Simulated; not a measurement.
System: ZrTiGe4, space group F222 (No. 22), 6 atoms in the cell.

```cif
data_structure
_symmetry_space_group_name_H-M 'F222'
_symmetry_Int_Tables_number 22
_cell_length_a 5.1828
_cell_length_b 8.8568
_cell_length_c 9.0525
_cell_angle_alpha 90.000
_cell_angle_beta 90.000
_cell_angle_gamma 90.000
_cell_volume 415.54
loop_
_atom_site_label
_atom_site_type_symbol
_atom_site_symmetry_multiplicity
_atom_site_Wyckoff_symbol
_atom_site_fract_x
_atom_site_fract_y
_atom_site_fract_z
_atom_site_occupancy
Zr1 Zr 4 b 0.50000 0.00000 0.00000 1
Ti1 Ti 4 d 0.75000 0.25000 0.25000 1
Ge1 Ge 8 i 0.75000 0.58653 0.25000 1
Ge2 Ge 8 f 0.50000 0.66570 0.00000 1
```

Level of theory: DFT PBE, scalar-relativistic, plane waves, PAW, no spin polarisation, 10×10×10 k mesh, Gaussian smearing of 0.1 eV.

Predict the main features of the band structure and density of states. The path is Γ–Y–T–Z–Γ–Σ0|U0–T|Y–C0|A0–Z.

A metal: bands cross the Fermi level along this path. Bands cross the Fermi level on Γ–Y, Z–Γ, Γ–Σ0 and U0–T, and not on Y–T, T–Z, Y–C0 and A0–Z. At Z the nearest levels lie 0.64 eV below and 0.86 eV above the Fermi level. The density of states at the Fermi level is about 2.3 per eV and cell (mean within 0.25 eV), or 0.38 per atom.

The structure is an invented one, so it need not be a known or stable phase.

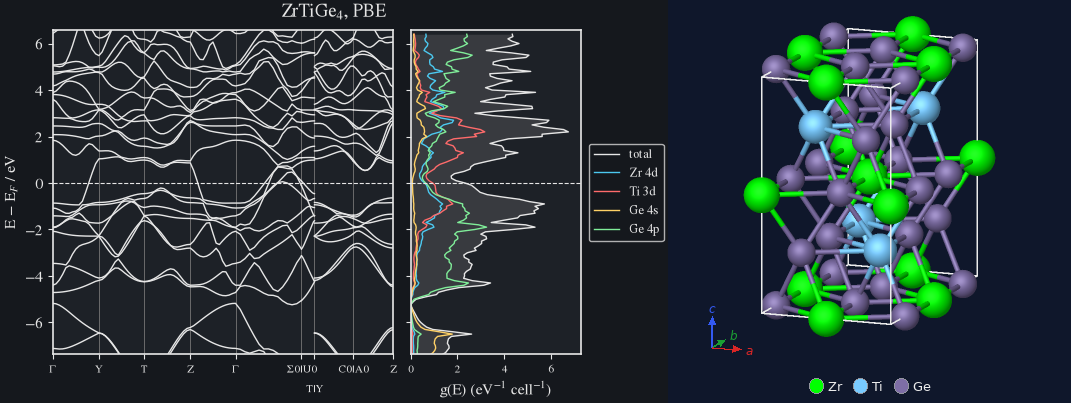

Band structure and density of states, beside the structure. Energies are counted from the Fermi level. The partial curves are projected on Löwdin-orthogonalised atomic shells.

The PBE single point behind this (6 atoms in its input) took 9.5 min on one thread of Intel Xeon at 2.5 GHz (Skylake/Cascade Lake), with a peak memory of 1.3 GiB. The command was `dft run input.yaml --threads 1 --pin off --max-ram 2560MiB --backend cpu --events-out ev --progress --plain --runs-dir out`. The host was shared, so the time is rough. The program was a development build.
